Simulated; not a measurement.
# C3H3N: one molecule under many settings

Aim: run C3H3N under a spread of inputs, and see what each costs and gives.

The runs use an electronic-structure code, Gaussian basis; the settings change from run to run.

**1. The molecule**

An earlier PBE0-D4 in a triple-zeta def2 set relaxation fixed the geometry.

7 atoms, charge 0, spin multiplicity 1.

Atoms are counted from 1 here; the program's logs count them from 0.

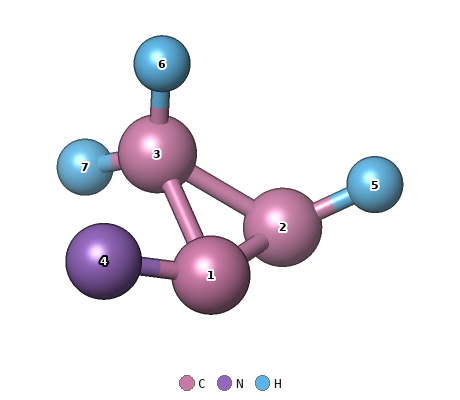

The geometry (carbon pink, nitrogen purple, hydrogen blue); atoms are numbered from 1 in the order of the file.

Geometry (Å):

```xyz
7
charge 0, multiplicity 1
C    -0.74460   -0.54407    0.51793
C     0.55149   -0.87530    0.34098
C     0.10846    0.38038   -0.45104
N    -1.56732    0.21876    0.02724
H     1.30176   -0.83619    1.11537
H     0.39874    1.35497   -0.07559
H     0.01277    0.23347   -1.52059
```

**2. PBEsol/ANO-RCC-VTZP**

Set apart from the defaults: charge +1, multiplicity 2, density fitting with cc-pVTZ-jkfit, a grid of angular degree 11, finite nuclei, D3(BJ) with three-body dispersion, the search for lower states set to off.

Contents of in.yaml:

```yaml
crystal:
  periodic: [false, false, false]
  atoms:
    - {symbol: C, position_ang: [-0.744601, -0.544074, 0.517929]}
    - {symbol: C, position_ang: [0.551491, -0.875304, 0.340976]}
    - {symbol: C, position_ang: [0.108459, 0.380375, -0.451037]}
    - {symbol: N, position_ang: [-1.567318, 0.218759, 0.027240]}
    - {symbol: H, position_ang: [1.301761, -0.836194, 1.115366]}
    - {symbol: H, position_ang: [0.398738, 1.354968, -0.075586]}
    - {symbol: H, position_ang: [0.012771, 0.233470, -1.520589]}
basis:
  gaussian: {orbitals: ANO-RCC-VTZP, fitting: {mean_field: cc-pVTZ-jkfit}, final_grid: {core_spheres: 5, valence_spheres: 4, degree: 11}, nuclear_model: gaussian}
total_charge: 1
magnetization: {spin_polarized: true, initial_magnetization: 1}
hamiltonian: {xc: {name: PBEsol}, dispersion: d3bjatm}
scf: {lower_state_search: off}
output: {forces: true}
```

Launch:

```console
$ dft run in.yaml --threads 2 --pin off --events-out ev --progress --plain --max-ram 4352MiB
```

The log of the run, shortened:

```text
Functional definition: PBEsol
  name "PBEsol"
  cite "Perdew et al., Phys. Rev. Lett. 100, 136406 (2008) doi:10.1103/PhysRevLett.100.136406"
  cite "Perdew, Burke & Ernzerhof, Phys. Rev. Lett. 77, 3865 (1996) doi:10.1103/PhysRevLett.77.3865"
  parent pbesol
[...]
406 factors; integrals over basis functions are off by at most 4.2e-1 eV
[...]
mean field -4615.19652402 eV, -169.6053439653 hartree, gradient 6.6e-6 eV, S^2 0.758957; 0 other end points of the search recorded, 0 dependent functions left out
[...]
reference -4615.19656531 eV, -169.6053454826 hartree; 14, 13 occupied and 148, 149 virtual orbitals, 406 factors
Total energy: -4615.23564533 eV, -169.6067816469 hartree
Relativity: scalar
Atom 0 at    -0.744601    -0.544074     0.517929 Å, force    -2.379195    -0.529916     0.191968 eV/Å
Atom 1 at     0.551491    -0.875304     0.340976 Å, force     0.532222     1.200426     0.202280 eV/Å
Atom 2 at     0.108459     0.380375    -0.451037 Å, force     0.613323     0.179496    -0.875981 eV/Å
Atom 3 at    -1.567318     0.218759     0.027240 Å, force     0.081660    -0.313419     0.511323 eV/Å
Atom 4 at     1.301761    -0.836194     1.115366 Å, force     0.787254    -0.659395     0.190373 eV/Å
Atom 5 at     0.398738     1.354968    -0.075586 Å, force     0.279012     0.282506     0.218246 eV/Å
Atom 6 at     0.012771     0.233470    -1.520589 Å, force     0.085725    -0.159697    -0.438208 eV/Å
Dipole moment:     0.556686    -0.047478     0.058678 e Å
Checks for a lower state left out: stability, starts, cluster_reference, orbital_swaps, neighbouring_geometries, increment
```

Run time: 2 s. Hardware: 2 threads of Arm Neoverse V2, shared host.

Largest force 2.445 eV/Å, ⟨S²⟩ 0.759.

**3. B97/def2-TZVPD**

This run has unrestricted orbitals, finite nuclei.

in.yaml, as its differences from that of step 2:

```diff
@@ -11,7 +11,5 @@
 basis:
-  gaussian: {orbitals: ANO-RCC-VTZP, fitting: {mean_field: cc-pVTZ-jkfit}, final_grid: {core_spheres: 5, valence_spheres: 4, degree: 11}, nuclear_model: gaussian}
-total_charge: 1
-magnetization: {spin_polarized: true, initial_magnetization: 1}
-hamiltonian: {xc: {name: PBEsol}, dispersion: d3bjatm}
-scf: {lower_state_search: off}
+  gaussian: {orbitals: def2-TZVPD, nuclear_model: gaussian}
+magnetization: {spin_polarized: true, initial_magnetization: 0}
+hamiltonian: {xc: {name: B97}}
 output: {forces: true}
```

The command is unchanged.

The log of the run, shortened:

```text
Functional definition: B97
  name "B97"
  cite "Becke, J. Chem. Phys. 107, 8554 (1997) doi:10.1063/1.475007"
[...]
      + integral(e_c_pw_opposite_spin*poly(b97_u_opposite, cos0, cos1, cos2))
854 factors; their error is unknown
[...]
mean field -4645.02322165 eV, -170.7014548857 hartree, gradient 6.1e-5 eV, S^2 0.000000; 0 other end points of the search recorded, 0 dependent functions left out
[...]
reference -4645.02324602 eV, -170.7014557815 hartree; 14, 14 occupied and 161, 161 virtual orbitals, 854 factors
Total energy: -4645.02324602 eV, -170.7014557815 hartree
Atom 0 at    -0.744601    -0.544074     0.517929 Å, force    -0.289197    -0.385406     0.460188 eV/Å
Atom 1 at     0.551491    -0.875304     0.340976 Å, force     0.312206    -0.343722     0.055764 eV/Å
Atom 2 at     0.108459     0.380375    -0.451037 Å, force     0.433887     0.505110    -0.474483 eV/Å
Atom 3 at    -1.567318     0.218759     0.027240 Å, force    -0.499161     0.156455    -0.043025 eV/Å
Atom 4 at     1.301761    -0.836194     1.115366 Å, force     0.021177     0.015359     0.045086 eV/Å
Atom 5 at     0.398738     1.354968    -0.075586 Å, force     0.014645     0.041217    -0.005461 eV/Å
Atom 6 at     0.012771     0.233470    -1.520589 Å, force     0.006442     0.010988    -0.038070 eV/Å
Dipole moment:     0.357094     0.223551     0.054631 e Å
```

Wall time 9.5 s (2 threads of Arm Neoverse V2, shared host); peak memory 0.42 GiB.

Largest force 0.818 eV/Å, dipole 2.04 D, ⟨S²⟩ 0.000.

**4. B2PLYP/cc-pVTZ-DK**

Options: density fitting with def2-universal-jkfit.

in.yaml, as its differences from that of step 3:

```diff
@@ -11,5 +11,3 @@
 basis:
-  gaussian: {orbitals: def2-TZVPD, nuclear_model: gaussian}
-magnetization: {spin_polarized: true, initial_magnetization: 0}
-hamiltonian: {xc: {name: B97}}
-output: {forces: true}
+  gaussian: {orbitals: cc-pVTZ-DK, fitting: {mean_field: def2-universal-jkfit}}
+hamiltonian: {xc: {name: B2PLYP}}
```

Same command.

The log of the run, shortened:

```text
Functional definition: B2PLYP
  name "B2PLYP"
  cite "Grimme, J. Chem. Phys. 124, 034108 (2006) doi:10.1063/1.2148954"
  cite "Becke, Phys. Rev. A 38, 3098 (1988) doi:10.1103/PhysRevA.38.3098"
  cite "Lee, Yang & Parr, Phys. Rev. B 37, 785 (1988) doi:10.1103/PhysRevB.37.785"
[...]
356 factors; integrals over basis functions are off by at most 9.1e-1 eV
[...]
mean field -4638.42484010 eV, -170.4589688366 hartree, gradient 1.0e-5 eV, S^2 0.000000; 0 other end points of the search recorded, 0 dependent functions left out
4 core orbitals not correlated: weight in the atoms' cores, before any rotation towards them, 1.000 or more for the frozen orbitals, at most 0.000 for the correlated occupied ones
reference -4638.42496085 eV, -170.4589732739 hartree; 10, 10 occupied and 148, 148 virtual orbitals, 356 factors
second order -22.81156519 eV of doubles, -0.00000000 eV of singles
Total energy: -4644.58408345 eV, -170.6853168546 hartree
Relativity: scalar
```

Wall time 1.9 s (2 threads of Arm Neoverse V2, shared host).

**5. PBEsol/def2-SVP**

Options: charge +1, multiplicity 2, finite nuclei.

in.yaml, as its differences from that of step 4:

```diff
@@ -11,3 +11,6 @@
 basis:
-  gaussian: {orbitals: cc-pVTZ-DK, fitting: {mean_field: def2-universal-jkfit}}
-hamiltonian: {xc: {name: B2PLYP}}
+  gaussian: {orbitals: def2-SVP, nuclear_model: gaussian}
+total_charge: 1
+magnetization: {spin_polarized: true, initial_magnetization: 1}
+hamiltonian: {xc: {name: PBEsol}}
+output: {forces: true}
```

Same command.

The log of the run, shortened:

```text
Functional definition: PBEsol
  name "PBEsol"
  cite "Perdew et al., Phys. Rev. Lett. 100, 136406 (2008) doi:10.1103/PhysRevLett.100.136406"
  cite "Perdew, Burke & Ernzerhof, Phys. Rev. Lett. 77, 3865 (1996) doi:10.1103/PhysRevLett.77.3865"
  parent pbesol
[...]
820 factors; their error is unknown
[...]
mean field -4607.75282977 eV, -169.3317932470 hartree, gradient 8.9e-5 eV, S^2 0.758874; 0 other end points of the search recorded, 0 dependent functions left out
[...]
reference -4607.75285198 eV, -169.3317940633 hartree; 14, 13 occupied and 57, 58 virtual orbitals, 820 factors
Total energy: -4607.75285198 eV, -169.3317940633 hartree
Atom 0 at    -0.744601    -0.544074     0.517929 Å, force    -2.397725    -0.807600     0.370458 eV/Å
Atom 1 at     0.551491    -0.875304     0.340976 Å, force     0.482506     1.054689    -0.042802 eV/Å
Atom 2 at     0.108459     0.380375    -0.451037 Å, force     0.347129    -0.151006    -0.567220 eV/Å
Atom 3 at    -1.567318     0.218759     0.027240 Å, force    -0.106502    -0.041485     0.350035 eV/Å
Atom 4 at     1.301761    -0.836194     1.115366 Å, force     1.119286    -0.611640     0.495241 eV/Å
Atom 5 at     0.398738     1.354968    -0.075586 Å, force     0.479312     0.724564     0.343196 eV/Å
Atom 6 at     0.012771     0.233470    -1.520589 Å, force     0.075995    -0.167521    -0.948907 eV/Å
Dipole moment:     0.555796    -0.047219     0.063297 e Å
```

Wall time 1.1 s (2 threads of Arm Neoverse V2, shared host).

Largest force 2.557 eV/Å, ⟨S²⟩ 0.759.

**6. HF/def2-SVPD**

Set apart from the defaults: charge +1, multiplicity 2, high accuracy, the search for lower states set to off.

in.yaml, as its differences from that of step 5:

```diff
@@ -11,6 +11,8 @@
 basis:
-  gaussian: {orbitals: def2-SVP, nuclear_model: gaussian}
+  gaussian: {orbitals: def2-SVPD}
 total_charge: 1
 magnetization: {spin_polarized: true, initial_magnetization: 1}
-hamiltonian: {xc: {name: PBEsol}}
+hamiltonian: {xc: {name: HF}}
+accuracy: high
+scf: {lower_state_search: off}
 output: {forces: true}
```

Same command.

The log of the run, shortened:

```text
Functional definition: HF
  name "HF"
  cite "Fock, Z. Phys. 61, 126 (1930) doi:10.1007/BF01340294"
  parent pbe
[...]
2167 factors; integrals over basis functions are off by at most 3.3e-9 eV
[...]
mean field -4604.47670728 eV, -169.2113979663 hartree, gradient 2.0e-8 eV, S^2 0.983580; 0 other end points of the search recorded, 0 dependent functions left out
[...]
reference -4604.47670728 eV, -169.2113979663 hartree; 14, 13 occupied and 90, 91 virtual orbitals, 2167 factors
Total energy: -4604.47670728 eV, -169.2113979663 hartree
Atom 0 at    -0.744601    -0.544074     0.517929 Å, force    -4.417799     0.296000    -0.062446 eV/Å
Atom 1 at     0.551491    -0.875304     0.340976 Å, force     0.590775     1.363203     0.503136 eV/Å
Atom 2 at     0.108459     0.380375    -0.451037 Å, force     1.082091     0.981124    -1.755243 eV/Å
Atom 3 at    -1.567318     0.218759     0.027240 Å, force     1.979461    -1.861817     1.428371 eV/Å
Atom 4 at     1.301761    -0.836194     1.115366 Å, force     0.433391    -0.668883    -0.147655 eV/Å
Atom 5 at     0.398738     1.354968    -0.075586 Å, force     0.164639    -0.136890    -0.019646 eV/Å
Atom 6 at     0.012771     0.233470    -1.520589 Å, force     0.167441     0.027262     0.053483 eV/Å
Dipole moment:     0.535533    -0.067905     0.075047 e Å
Checks for a lower state left out: stability, starts, cluster_reference, orbital_swaps, neighbouring_geometries, increment
```

It took 2.7 s on 2 threads of Arm Neoverse V2, shared host.

Largest force 4.428 eV/Å, ⟨S²⟩ 0.984. The spin excess of 0.23 shows a contaminated determinant.

**7. r2SCAN/6-31G***

in.yaml, as its differences from that of step 6:

```diff
@@ -11,8 +11,4 @@
 basis:
-  gaussian: {orbitals: def2-SVPD}
-total_charge: 1
-magnetization: {spin_polarized: true, initial_magnetization: 1}
-hamiltonian: {xc: {name: HF}}
-accuracy: high
-scf: {lower_state_search: off}
+  gaussian: {orbitals: "6-31G*"}
+hamiltonian: {xc: {name: r2SCAN}}
 output: {forces: true}
```

The command is unchanged.

The log of the run, shortened:

```text
Functional definition: r2SCAN
  name "r2SCAN"
  cite "Furness, Kaplan, Ning, Perdew & Sun, J. Phys. Chem. Lett. 11, 8208 (2020) doi:10.1021/acs.jpclett.0c02405"
  cite "Furness, Kaplan, Ning, Perdew & Sun, J. Phys. Chem. Lett. 11, 9248 (2020) doi:10.1021/acs.jpclett.0c03077"
  parent r2scan
[...]
797 factors; their error is unknown
[...]
mean field -4642.10085580 eV, -170.5940599218 hartree, gradient 1.8e-5 eV, S^2 0.000000; 0 other end points of the search recorded, 0 dependent functions left out
[...]
reference -4642.10086068 eV, -170.5940601011 hartree; 14, 14 occupied and 52, 52 virtual orbitals, 797 factors
Total energy: -4642.10086068 eV, -170.5940601011 hartree
Atom 0 at    -0.744601    -0.544074     0.517929 Å, force     0.531406    -0.715409     0.656602 eV/Å
Atom 1 at     0.551491    -0.875304     0.340976 Å, force     0.387218    -0.373093    -0.134858 eV/Å
Atom 2 at     0.108459     0.380375    -0.451037 Å, force     0.097511    -0.045729     0.113882 eV/Å
Atom 3 at    -1.567318     0.218759     0.027240 Å, force    -1.118335     0.861253    -0.571138 eV/Å
Atom 4 at     1.301761    -0.836194     1.115366 Å, force     0.093858     0.058417     0.099092 eV/Å
Atom 5 at     0.398738     1.354968    -0.075586 Å, force     0.032759     0.190913     0.002657 eV/Å
Atom 6 at     0.012771     0.233470    -1.520589 Å, force    -0.024417     0.023648    -0.166237 eV/Å
Dipole moment:     0.372345     0.224315     0.060051 e Å
```

Run time: 1.4 s. Hardware: 2 threads of Arm Neoverse V2, shared host.

Largest force 1.523 eV/Å, dipole 2.11 D.

**8. LC-wPBE/def2-mTZVPP**

This run has the search for lower states set to light.

in.yaml, as its differences from that of step 7:

```diff
@@ -11,4 +11,5 @@
 basis:
-  gaussian: {orbitals: "6-31G*"}
-hamiltonian: {xc: {name: r2SCAN}}
+  gaussian: {orbitals: def2-mTZVPP}
+hamiltonian: {xc: {name: LC-wPBE}}
+scf: {lower_state_search: light}
 output: {forces: true}
```

Launched as before.

The log of the run, shortened:

```text
Functional definition: LC-wPBE
  name "LC-wPBE"
  cite "Vydrov & Scuseria, J. Chem. Phys. 125, 234109 (2006) doi:10.1063/1.2409292"
  cite "Heyd & Scuseria, J. Chem. Phys. 120, 7274 (2004) doi:10.1063/1.1668634"
  cite "Ernzerhof & Perdew, J. Chem. Phys. 109, 3313 (1998) doi:10.1063/1.476928"
  cite "Perdew, Burke & Ernzerhof, Phys. Rev. Lett. 77, 3865 (1996) doi:10.1103/PhysRevLett.77.3865"
  parent pbe
[...]
880 factors; their error is unknown
281 factors; integrals over basis functions are off by at most 2.3e-5 eV
[...]
mean field -4642.77925469 eV, -170.6189906210 hartree, gradient 4.1e-5 eV, S^2 0.000000; 0 other end points of the search recorded, 0 dependent functions left out
[...]
reference -4642.77925469 eV, -170.6189906212 hartree; 14, 14 occupied and 82, 82 virtual orbitals, 880 factors
Total energy: -4642.77925469 eV, -170.6189906212 hartree
Atom 0 at    -0.744601    -0.544074     0.517929 Å, force    -0.203194     0.270616    -0.380873 eV/Å
Atom 1 at     0.551491    -0.875304     0.340976 Å, force    -0.275047     0.299365     0.062003 eV/Å
Atom 2 at     0.108459     0.380375    -0.451037 Å, force    -0.192946    -0.206202     0.076324 eV/Å
Atom 3 at    -1.567318     0.218759     0.027240 Å, force     0.652996    -0.340674     0.261182 eV/Å
Atom 4 at     1.301761    -0.836194     1.115366 Å, force    -0.002226    -0.031683    -0.030404 eV/Å
Atom 5 at     0.398738     1.354968    -0.075586 Å, force     0.005445    -0.001418     0.007354 eV/Å
Atom 6 at     0.012771     0.233470    -1.520589 Å, force     0.014972     0.009995     0.004414 eV/Å
Dipole moment:     0.347583     0.257920     0.069913 e Å
```

It took 1.4 s on 2 threads of Arm Neoverse V2, shared host.

Largest force 0.781 eV/Å, dipole 2.11 D.

**9. wB97X-V/pcseg-2**

This run has the search for lower states set to full.

in.yaml, as its differences from that of step 8:

```diff
@@ -11,5 +11,5 @@
 basis:
-  gaussian: {orbitals: def2-mTZVPP}
-hamiltonian: {xc: {name: LC-wPBE}}
-scf: {lower_state_search: light}
+  gaussian: {orbitals: pcseg-2}
+hamiltonian: {xc: {name: wB97X-V}}
+scf: {lower_state_search: full}
 output: {forces: true}
```

Launched as before.

The log of the run, shortened:

```text
Functional definition: wB97X-V
  name "wB97X-V"
  cite "Mardirossian & Head-Gordon, Phys. Chem. Chem. Phys. 16, 9904 (2014) doi:10.1039/C3CP54374A"
  cite "Becke, J. Chem. Phys. 107, 8554 (1997) doi:10.1063/1.475007"
  cite "Vydrov & Van Voorhis, J. Chem. Phys. 133, 244103 (2010) doi:10.1063/1.3521275"
[...]
      + integral(e_c_pw_opposite_spin*poly(b97_u_opposite, cos0, cos1)) + vv10(b, c)
788 factors; their error is unknown
210 factors; integrals over basis functions are off by at most 7.9e-6 eV
[...]
mean field -4645.03934871 eV, -170.7020475442 hartree, gradient 5.1e-5 eV, S^2 0.000000; 0 other end points of the search recorded, 0 dependent functions left out
[...]
reference -4645.03934683 eV, -170.7020474751 hartree; 14, 14 occupied and 148, 148 virtual orbitals, 788 factors
Total energy: -4645.03934683 eV, -170.7020474751 hartree
Atom 0 at    -0.744601    -0.544074     0.517929 Å, force    -0.416362     0.008407     0.033067 eV/Å
Atom 1 at     0.551491    -0.875304     0.340976 Å, force     0.199670    -0.050537     0.048872 eV/Å
Atom 2 at     0.108459     0.380375    -0.451037 Å, force     0.055258     0.160609    -0.213191 eV/Å
Atom 3 at    -1.567318     0.218759     0.027240 Å, force     0.165026    -0.102208     0.115232 eV/Å
Atom 4 at     1.301761    -0.836194     1.115366 Å, force    -0.015052    -0.011612    -0.001314 eV/Å
Atom 5 at     0.398738     1.354968    -0.075586 Å, force    -0.003243    -0.020203    -0.010389 eV/Å
Atom 6 at     0.012771     0.233470    -1.520589 Å, force     0.014705     0.015545     0.027724 eV/Å
Dipole moment:     0.354048     0.242961     0.070512 e Å
```

Wall time 6 s (2 threads of Arm Neoverse V2, shared host).

Largest force 0.418 eV/Å, dipole 2.09 D.

**10. PBE0-DH/def2-SVP**

This run has unrestricted orbitals, the search for lower states set to full.

in.yaml, as its differences from that of step 9:

```diff
@@ -11,5 +11,5 @@
 basis:
-  gaussian: {orbitals: pcseg-2}
-hamiltonian: {xc: {name: wB97X-V}}
+  gaussian: {orbitals: def2-SVP}
+magnetization: {spin_polarized: true, initial_magnetization: 0}
+hamiltonian: {xc: {name: PBE0-DH}}
 scf: {lower_state_search: full}
-output: {forces: true}
```

Launched as before.

The log of the run, shortened:

```text
Functional definition: PBE0-DH
  name "PBE0-DH"
  cite "Brémond & Adamo, J. Chem. Phys. 135, 024106 (2011) doi:10.1063/1.3604569"
  cite "Perdew, Burke & Ernzerhof, Phys. Rev. Lett. 77, 3865 (1996) doi:10.1103/PhysRevLett.77.3865"
[...]
733 factors; integrals over basis functions are off by at most 1.6e-3 eV
[...]
mean field -4632.83973992 eV, -170.2537201904 hartree, gradient 5.9e-6 eV, S^2 0.000000; 0 other end points of the search recorded, 0 dependent functions left out
4 core orbitals not correlated: weight in the atoms' cores, before any rotation towards them, 1.000 or more for the frozen orbitals, at most 0.000 for the correlated occupied ones
reference -4632.83975255 eV, -170.2537206545 hartree; 10, 10 occupied and 57, 57 virtual orbitals, 733 factors
second order -19.30475679 eV of doubles, -0.00000000 eV of singles
Total energy: -4635.25284714 eV, -170.3424002453 hartree
```

Wall time 1.4 s (2 threads of Arm Neoverse V2, shared host).

⟨S²⟩ 0.000.

**11. The runs in one table**

```
              level  charge  multiplicity  geometry  functions  energy (eV)   time
PBEsol/ANO-RCC-VTZP       1             2   relaxed        162    -4615.236    2 s
     B97/def2-TZVPD       0             1   relaxed        175    -4645.023  9.5 s
  B2PLYP/cc-pVTZ-DK       0             1   relaxed        162    -4644.584  1.9 s
    PBEsol/def2-SVP       1             2   relaxed         71    -4607.753  1.1 s
       HF/def2-SVPD       1             2   relaxed        104    -4604.477  2.7 s
      r2SCAN/6-31G*       0             1   relaxed         66    -4642.101  1.4 s
LC-wPBE/def2-mTZVPP       0             1   relaxed         96    -4642.779  1.4 s
    wB97X-V/pcseg-2       0             1   relaxed        162    -4645.039    6 s
   PBE0-DH/def2-SVP       0             1   relaxed         71    -4635.253  1.4 s
```

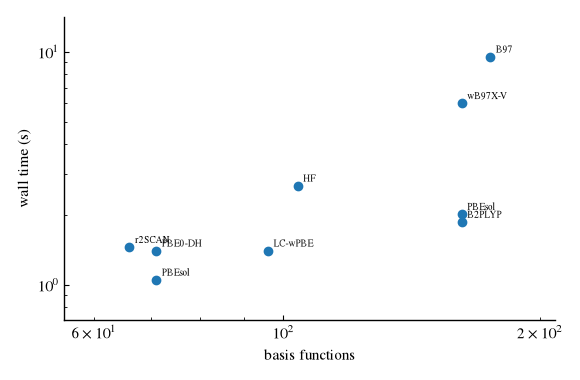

Wall time against the number of basis functions (shared host).

**12. What came out**

| quantity | value |
| --- | --- |
| runs | 9 |
| quickest | PBEsol/def2-SVP, 1.1 s |
| slowest | B97/def2-TZVPD, 9.5 s |
| spread of total energies, same state and geometry | 9.8 eV |
| dipole, same state and geometry | 2.04 to 2.11 D |

In words: Run time spans a factor of 9, from PBEsol/def2-SVP to B97/def2-TZVPD. The jobs differ in tasks and options as well as level. The totals spread over 10 eV; they can't be compared across methods or bases. At the PBE0-D4/def2-TZVP geometry and in the same state, runs without warnings or point charges leave forces up to 1.52 eV/Å (r2SCAN/6-31G*). At that geometry and state the dipole changes by 3 % between the lowest and highest value.
